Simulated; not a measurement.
# H on WC (001)

Aim: for WC, compare the adsorption sites of H.

Program: an electronic-structure code. Level of theory: DFT PBEsol, scalar-relativistic, plane waves, PAW. These are calculated values, not measurements.

5 further runs of the same task are left out: 2 that didn't finish, 3 set aside as unsound or not needed. Runs told in other sessions of the task aren't counted.

## (1) The structure to begin with

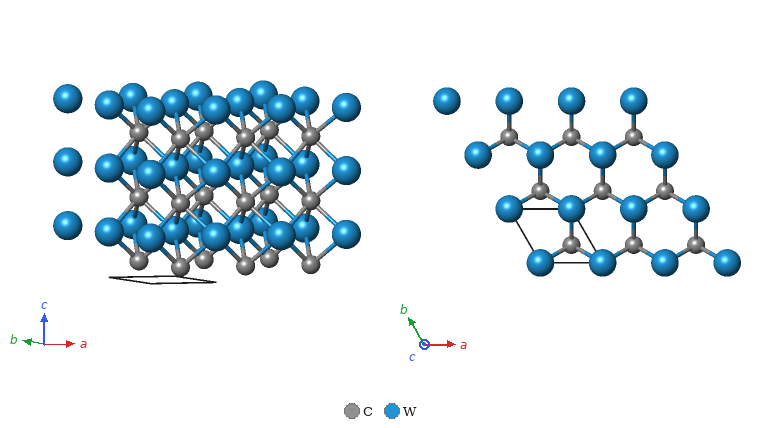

The starting structure, seen from the side (left, normal up) and from above (right) (carbon grey, tungsten blue; 3×3 surface cells (two deep in side views), with atoms on the cell's edges repeated; the outline under the slab is one cell, and the vacuum is left out).

Structure file:

```
CELL_PARAMETERS angstrom
2.89841 0.00000 0.00000
-1.44921 2.51010 0.00000
0.00000 0.00000 24.06903
ATOMIC_POSITIONS crystal
C 0.66667 0.33333 0.35315
W 0.00000 0.00000 0.41189
C 0.66667 0.33333 0.47063
W 0.00000 0.00000 0.52913
C 0.66667 0.33333 0.58909
W 0.00000 0.00000 0.64524
```

Planes are indexed in the bulk's conventional cell (P-6m2 (No. 187)), a = 2.898 Å, b = 2.898 Å, c = 2.828 Å, α = 90.00°, β = 90.00°, γ = 120.00°.

It is a (001) slab, 7.1 Å thick as cut, with 17 Å of vacuum; its outer planes are W (top) and C (bottom). An earlier relaxation, lower half held, gave -31505.5211 eV, work function 5.08 eV (top face), 6.32 eV (bottom face), dipole along +c 0.050 e·Å per cell.

## (2) H put at a top (W) site

The input, input.yaml:

```yaml
crystal:
  lattice:
    - [2.898413667, 0.0, 0.0]
    - [-1.4492068335, 2.5100998663, 0.0]
    - [0.0, 0.0, 26.069029759]
  atoms:
    - { symbol: C, position: [0.6666666667, 0.3333333333, 0.3260573976] }
    - { symbol: W, position: [0.0, 0.0, 0.380290561] }
    - { symbol: C, position: [0.6666666667, 0.3333333333, 0.4345237245] }
    - { symbol: W, position: [0.0, 0.0, 0.4885334786] }
    - { symbol: C, position: [0.6666666667, 0.3333333333, 0.5438983226] }
    - { symbol: W, position: [0.0, 0.0, 0.5957337303] }
    - { symbol: H, position: [0.0, 0.0, 0.6701515364] }
basis:
  ecutwfc: 420
kpoints:
  mp_grid: { grid: [12, 12, 1] }
hamiltonian:
  xc: pbesol
scf:
  occupations: { method: gaussian, width: 0.1 }
output:
  forces: true
  eigenvalues: true
  write_density: true
  write_potential: true
  elf: true
  volumetric_format: npy
relax:
  adjacent_minimum: "off"
  f_tol: 0.03
  max_steps: 70
  constraints: [{ sites: [0, 1, 2] }]
efield:
  axis: 3
  dipole_correction: true
  ramp_width: 0.04
```

Launch:

```
$ dft run input.yaml --threads 2 --pin off --max-ram 5120MiB --backend cpu --events-out ev --progress --plain --runs-dir out
```

Output:

```text
Warning: RAYON_NUM_THREADS=2 ignored (pool sized by the plan → 2); use --threads N
Engine: dft, x86_64-unknown-linux-gnu
Pseudopotentials: kind: paw
Pseudopotential: C, paw, valence charge 4, recommended cutoff 420 eV (normal), C.paw
Pseudopotential: W, paw, valence charge 14, recommended cutoff 420 eV (normal), W.paw
Pseudopotential: H, paw, valence charge 1, recommended cutoff 420 eV (normal), H.paw
Functional definition: PBEsol
  exchange = pbesol_x
  correlation = pbesol_c
Crystal: 7 atoms, lattice volume = 189.660 Å³
Basis set: ecut = 420 eV, 3699 PW (Γ), exchange–correlation on 40×40×360 points (8 copies of the dense FFT grid, shifted against one another)
Bands: 35, of which v1, the nominal top of the filled ones, is band 28 counted from 1 (27 counted from 0)
Symmetry: 6 space group operations
Space group: P3m1 (ITA 156), of the structure as read, at distance tolerance 5.7e-5 Å
k-points: 19 of 144 (time reversal used)
Non-local potential: C, projectors of the file, l = 0: 2, l = 1: 2, l = 2: 1
Non-local potential: W, projectors of the file, l = 0: 3, l = 1: 2, l = 2: 2, l = 3: 1
Non-local potential: H, projectors of the file, l = 0: 2, l = 1: 1
PAW form: soft (Blöchl's): semilocal exchange-correlation on the pseudo side does not see the compensation charge
PAW frozen core: C, regenerated for the run's functional, and the local potential with it (the file was generated under x = pbe(κ = 0.804, μ = 0.2195149727645171), c = pbe(β = 0.06672455060314922))
PAW frozen core: W, regenerated for the run's functional, and the local potential with it (the file was generated under x = pbe(κ = 0.804, μ = 0.2195149727645171), c = pbe(β = 0.06672455060314922))
PAW one-centre angular grid: C, 110 points (default); XC on 64 Gauss nodes
PAW one-centre angular grid: W, 590 points (default); XC on 64 Gauss nodes
PAW one-centre angular grid: H, 110 points (default); XC on 64 Gauss nodes
Initial density: superposition of atomic densities (neutral atoms: chi_scale 0, normalization atom), corrected by the library's trained network
Initial wavefunctions: pseudopotential atomic-orbital guess
Functional: x = pbesol(κ = 0.804, μ = 0.12345679012345678), c = pbesol(β = 0.046)
SCF iter   1: F=—  HF=-31520.682447 eV  |F-HF|=—  |Δ(HF+E_count)|=         —  Δρ=1.70e-2  dr2=2.93e0  ethr=1.77e-3  p=0.029 e·Å  D=2.78e-2 V/Å  ΔV_dip=-0.73 eV  dr2_dipole=1.55e0  V_vac-E_F(+/−)=6.40/7.13 eV  ⟨swp⟩=8.3  Hψ=3603  notcnv=0  defer=3
efield: sawtooth ramp at fractional position 0.9781 (placed from the atoms, in the widest stretch of the axis that holds none; the zero of the levels goes with the place), width 0.0400; the density the first Hamiltonian is built on has a dipole p = 0.029 e·Å; the dipole correction subtracts the counter field D = 2.78e-2 V/Å, which shifts the + side's vacuum level by -0.73 eV against the − side's; the planar-averaged density in the ramp window peaks in size at 4.6e-5 e/Å³
preconditioner: auto → LDOS  [metal: Δε(μ)=0.017 eV  Ē_g=7.613 eV  σ=0.100 eV  W_gap=0.10  n_scr=18 (ndim 8)  ℏωp=15.0 eV  f_vac=0.569  D(μ)=5.06/eV (n_scr^D=18)  β→1.0]
SCF iter   2: F=—  HF=-31520.531532 eV  |F-HF|=—  |Δ(HF+E_count)|=   1.51e-1  Δρ=9.85e-3  dr2=2.03e-1  ethr=1.77e-3  p=-0.036 e·Å  D=-3.41e-2 V/Å  ΔV_dip=0.89 eV  dr2_dipole=1.49e-3  V_vac-E_F(+/−)=6.92/6.03 eV  ⟨swp⟩=2.8  Hψ=1065  notcnv=0  defer=46
SCF iter   3: F=—  HF=-31520.510458 eV  |F-HF|=—  |Δ(HF+E_count)|=   2.11e-2  Δρ=3.19e-3  dr2=7.19e-2  ethr=3.69e-4  p=-0.018 e·Å  D=-1.73e-2 V/Å  ΔV_dip=0.45 eV  dr2_dipole=3.51e-2  V_vac-E_F(+/−)=6.90/6.45 eV  ⟨swp⟩=2.1  Hψ=940  notcnv=0  defer=46
SCF iter   4: F=—  HF=-31520.506372 eV  |F-HF|=—  |Δ(HF+E_count)|=   4.09e-3  Δρ=1.38e-3  dr2=1.14e-2  ethr=1.31e-4  p=-0.024 e·Å  D=-2.31e-2 V/Å  ΔV_dip=0.60 eV  dr2_dipole=3.54e-3  V_vac-E_F(+/−)=6.97/6.37 eV  ⟨swp⟩=1.0  Hψ=629  notcnv=0  defer=46
SCF iter   5: F=—  HF=-31520.505976 eV  |F-HF|=—  |Δ(HF+E_count)|=   3.96e-4  Δρ=4.41e-4  dr2=1.04e-3  ethr=2.08e-5  p=-0.027 e·Å  D=-2.57e-2 V/Å  ΔV_dip=0.67 eV  dr2_dipole=1.30e-6  V_vac-E_F(+/−)=7.00/6.33 eV  ⟨swp⟩=1.9  Hψ=754  notcnv=0  defer=46
SCF iter   6: F=—  HF=-31520.506123 eV  |F-HF|=—  |Δ(HF+E_count)|=   1.48e-4  Δρ=2.19e-4  dr2=2.93e-4  ethr=1.88e-6  p=-0.027 e·Å  D=-2.59e-2 V/Å  ΔV_dip=0.67 eV  dr2_dipole=1.46e-5  V_vac-E_F(+/−)=7.00/6.33 eV  ⟨swp⟩=2.0  Hψ=854  notcnv=0  defer=46
SCF iter   7: F=—  HF=-31520.506118 eV  |F-HF|=—  |Δ(HF+E_count)|=   5.01e-6  Δρ=1.02e-4  dr2=6.65e-5  ethr=5.33e-7  p=-0.027 e·Å  D=-2.59e-2 V/Å  ΔV_dip=0.68 eV  dr2_dipole=6.40e-6  V_vac-E_F(+/−)=7.01/6.33 eV  ⟨swp⟩=1.7  Hψ=673  notcnv=0  defer=46
SCF iter   8: F=-31520.506112 eV  HF=-31520.506117 eV  |F-HF|=4.74e-6  |Δ(HF+E_count)|=   1.34e-6  Δρ=2.78e-5  dr2=5.39e-6  ethr=4.09e-8  p=-0.027 e·Å  D=-2.60e-2 V/Å  ΔV_dip=0.68 eV  dr2_dipole=6.72e-7  V_vac-E_F(+/−)=7.01/6.33 eV  ⟨swp⟩=25.1  Hψ=8021  notcnv=0
SCF 1 converged in 8 iterations: F = -31520.506112 eV  dr2 = 5.39e-6
  Residual-converged pass: ⟨swp⟩=1.1  Hψ=742  notcnv=0  max |occ|·‖R‖ = 7.0e-9 eV (tolerance 1.0e-8 eV)  dr2=5.39e-6  dr2_onsite=1.17e-8  max |Δocc| = 2.9e-10
relax step   1: F+E_penalty+E_count = -31520.50611213 eV  Δ(F+E_penalty+E_count) = +0.000e0 eV  max|allowed force component| = 2.127e0 eV/Å  Δτ_max = 0.0000 Å  (8 SCF iters, dr2 threshold 2.25e-5 eV, accepted)
[... 11 lines left out ...]
relax step   2: F+E_penalty+E_count = -31520.60082981 eV  Δ(F+E_penalty+E_count) = -9.472e-2 eV  max|allowed force component| = 1.853e0 eV/Å  Δτ_max = 0.1948 Å  (6 SCF iters, dr2 threshold 1.00e-4 eV, accepted)
[... 10 lines left out ...]
relax step   3: F+E_penalty+E_count = -31520.68502650 eV  Δ(F+E_penalty+E_count) = -8.420e-2 eV  max|allowed force component| = 1.370e-1 eV/Å  Δτ_max = 0.0631 Å  (6 SCF iters, dr2 threshold 1.00e-4 eV, accepted)
[... 9 lines left out ...]
relax step   4: F+E_penalty+E_count = -31520.68652952 eV  Δ(F+E_penalty+E_count) = -1.503e-3 eV  max|allowed force component| = 7.950e-2 eV/Å  Δτ_max = 0.0250 Å  (6 SCF iters, dr2 threshold 1.17e-6 eV, accepted)
[... 8 lines left out ...]
relax step   5: F+E_penalty+E_count = -31520.68678738 eV  Δ(F+E_penalty+E_count) = -2.579e-4 eV  max|allowed force component| = 3.101e-3 eV/Å  Δτ_max = 0.0050 Å  (5 SCF iters, accepted)
WARN: The output density's exchange-correlation potential varies sharply where the density is thin. Do not read a vacuum level from v_tot or v_xc, or from such a field of the output density. On a cell that repeats whose density bears no net charge and no dipole along the vacuum's axis use v_es (v_loc + v_h of the components); under efield.dipole_correction with no amplitude use v_es + v_field, which holds any external_charges[].barrier, or the levels of the report's work_function block, which leave it out; under a non-zero efield.amplitude the vacuum is tilted and has no level; on a cell that repeats and bears such a dipole with no correction it is tilted too, and efield.dipole_correction with no amplitude gives each side of its ramp a level where efield: is served; in a cell that repeats whose density bears a net charge (total_charge, or a fill off its count) it is curved and has none; of a slab under crystal.periodic whose density bears no net charge use v_es, which has a level on each side, short of where the two are joined; of another it falls or rises all the way out and has none; of a slab beside external_charges read slab_vacuum_level instead, which it has where they leave it neutral. The grid or the basis barely resolves most such structure, and the values can differ between equally converged runs; as a rule a tighter scf.convergence.dr2_threshold does not remove it. Where the density itself ripples (under the LDA too) a higher basis.ecutwfc lessens it. The files hold the spikes' plane waves up to the density's cutoff. Files: v_tot_of_output_density and the like, and their columns of v_z.tsv (output.write_potential); v_xc_of_output_density and the like, and their columns of v_comp_z.tsv (output.write_potential_components). Measured: with its Gaussian average of σ = 0.25 Å subtracted twice, the exchange-correlation potential is over 0.1 eV at 18 of the grid points where the equally averaged density (valence and model cores) is under 1e-3 e/Å³, and 0.148 eV at the most among them, at an averaged density of 1.4e-8 e/Å³. The input density's (outcome.potential() and, of a run that writes arrays, v_tot and v_xc) is over 0.1 eV, so measured, at 126 points of its own thin density, 0.129 eV at the most. See output.write_potential in the manual, Limitations
SCF converged after 5 iterations
Free energy (F): -31520.686787 eV
Harris-Foulkes:  -31520.686787 eV  (|F-HF|=4.61e-8)
Internal energy: -31520.660816 eV  (E = F + TS)
E sigma→0 (E₀):  -31520.673802 eV
Entropy (-TS):   -0.025971 eV (-3.710 meV/atom)
Fermi energy:    2.221663 eV
Dipole field:    D = -0.036058 V/Å  (p = -0.037793 e·Å, saw-weighted, corrected)
Work function:   Φ+ = 7.2751 eV   Φ− = 6.3350 eV
Levels:          The Fermi level and band energies are counted from a zero that moves with the ramp; work functions are not
--- Per-component energies (eV) ---
  E_band       = -1142.198834
  E_kinetic    = 1623.639859
  E_local      = -75354.511503  (includes V_loc(G=0)·N_el)
  E_nonlocal   = 88.852265
  E_hartree    = 36901.157648
  E_xc         = -945.272456
  E_vxc        = -902.223295  (∫ρ·V_xc dr)
  E_paw        = -25592.170526  (= ΣΔE_a)
  E_vpaw       = -399.342826  (= ΣTr[D̂ρ^β])
  E_aug_tail   = -0.001281  (compensation charges beyond the density's cutoff)
  E_efield     = 0.000681  (sawtooth field / dipole correction)
  E_vefield    = -0.922630  (∫n·V_field dr)
  E_ewald      = 31756.915819
  E_core_change = 0.728678  (= ΣΔE_core)
  E_smearing   = -0.025971  (= −TS)
  E_closure    = 0.000000  (closes the sum)
  Σ components = -31520.686787   (vs F -31520.686787, Δ=0.00e0)
--- Forces (eV/Å), atoms counted from 1 ---
  atom   1  C      0.00000000    -0.00000000     4.74552244
  atom   2  W     -0.00000000    -0.00000000    -5.60466355
  atom   3  C     -0.00000000    -0.00000000     0.86144766
  atom   4  W     -0.00000000    -0.00000000    -0.00310149
  atom   5  C     -0.00000000    -0.00000000     0.00173878
  atom   6  W      0.00000000    -0.00000000    -0.00114699
  atom   7  H      0.00000000     0.00000000     0.00025328
  max |Σ_I F_I| component: 5.01e-5 eV/Å
--- Band table (eV; the first three rows and the last of 19) ---
  k-point 0: bands = ["-71.5262", "-71.3902", "-71.3430", "-36.1064", "-35.6869", "-35.4606", "-35.4334", "-35.4334", "-35.3038", "-35.3038", "-35.2516", "-35.2516", "-11.6148", "-10.1212", "-8.1183", "-5.2525", "-3.1346", "-1.9580", "-1.1090", "-0.7806", "-0.7806", "-0.0982", "-0.0982", "1.0727", "1.0727", "2.1419", "2.1419", "2.4767", "3.4278", "3.4278", "3.5092", "5.0618", "5.1526", "5.1526", "7.3081"]
[... 3 lines left out ...]
--- Relaxed structure (5 steps of the walk, 5 accepted, 0 SCFs on fresh bases) ---
  F+E_penalty+E_count = -31520.68678738 eV   max|allowed force component| = 3.101e-3 eV/Å
  atoms:
    - { symbol: C, position: [0.6666666666666667, 0.3333333333333333, 0.3260573976] }
    - { symbol: W, position: [6.7972838222903504e-18, -4.7580986770572765e-17, 0.38029056099999997] }
    - { symbol: C, position: [0.6666666666666667, 0.3333333333333333, 0.4345237245] }
    - { symbol: W, position: [7.012366999333986e-18, -4.7580986770572765e-17, 0.4886950233979775] }
    - { symbol: C, position: [0.6666666666666667, 0.3333333333333333, 0.5436916558707221] }
    - { symbol: W, position: [9.17800294546076e-18, -4.7580986770572746e-17, 0.5975218422066589] }
    - { symbol: H, position: [-6.434295597422708e-19, -4.7580986770572746e-17, 0.6645629610561221] }
```

Run time: 17 s. Hardware: 2 threads of Intel Xeon 6975P-C (Granite Rapids), shared host; peak memory 0.54 GiB.

Relaxation path:

| step | E - E(step 1) (eV/cell) | largest force component (eV/Å) |
| --- | --- | --- |
| 1 | 0.0000 | 2.1265 |
| 2 | -0.0947 | 1.8532 |
| 3 | -0.1789 | 0.1370 |
| 4 | -0.1804 | 0.0795 |
| 5 | -0.1807 | 0.0031 |

Step 1 is the start.

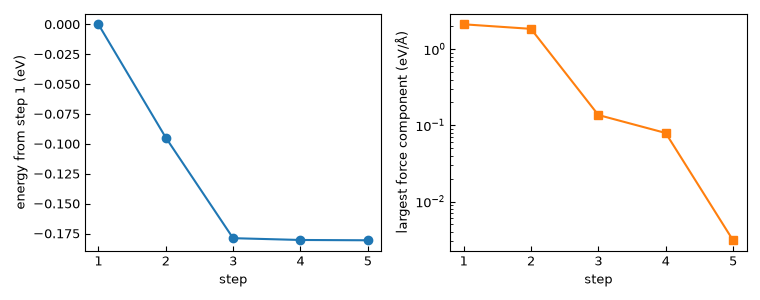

Energy and largest force along the relaxation.

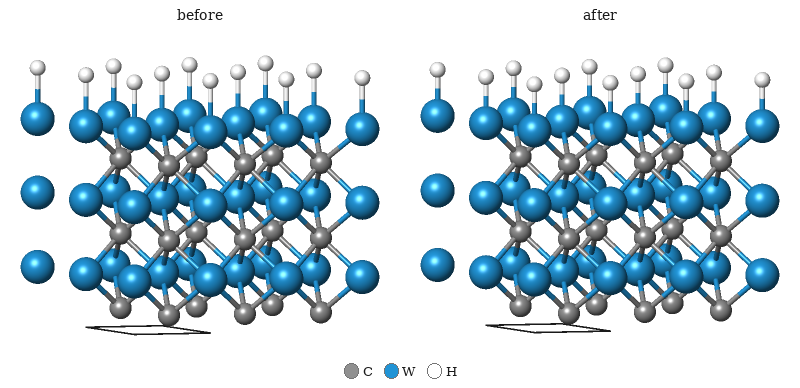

Before and after, at one scale.

The cell repeats along c, and a dipole correction in the vacuum removes the field between the copies.

Atoms 1, 2, 3, counted from 1, stay fixed.

This gives work function 7.28 eV (top face), 6.34 eV (bottom face); dipole along +c -0.038 e·Å per cell.

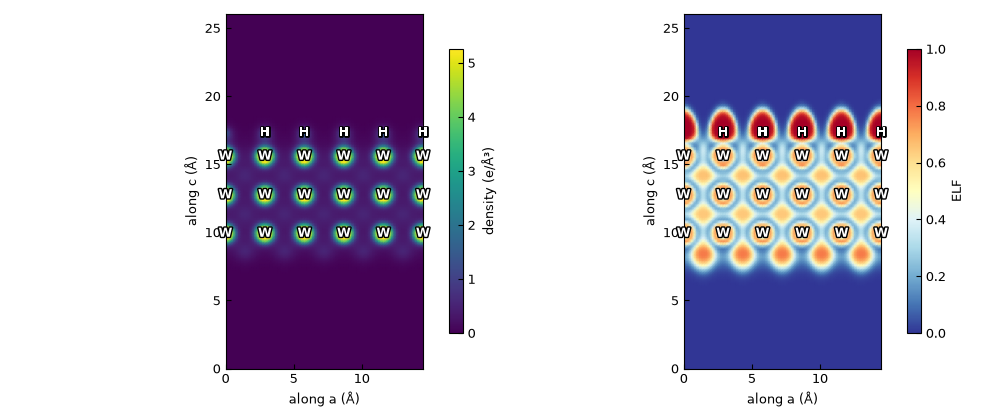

Density (left) and ELF (right) in a lattice plane of the grid's cell (edges 2.90 and 26.07 Å, at 1.000 of the third edge), which holds W and H. Only atoms in the plane are labelled. Both are smooth fields of the valence electrons: close to the nuclei they are not physical.

Outside the cores ELF peaks at 1.00 at H; 0.86 beside C, off the lines to its neighbours, 0.7 Å from C; 0.81 on the C–W line, 0.7 Å from C.

(Continued in part 2 of 3.)
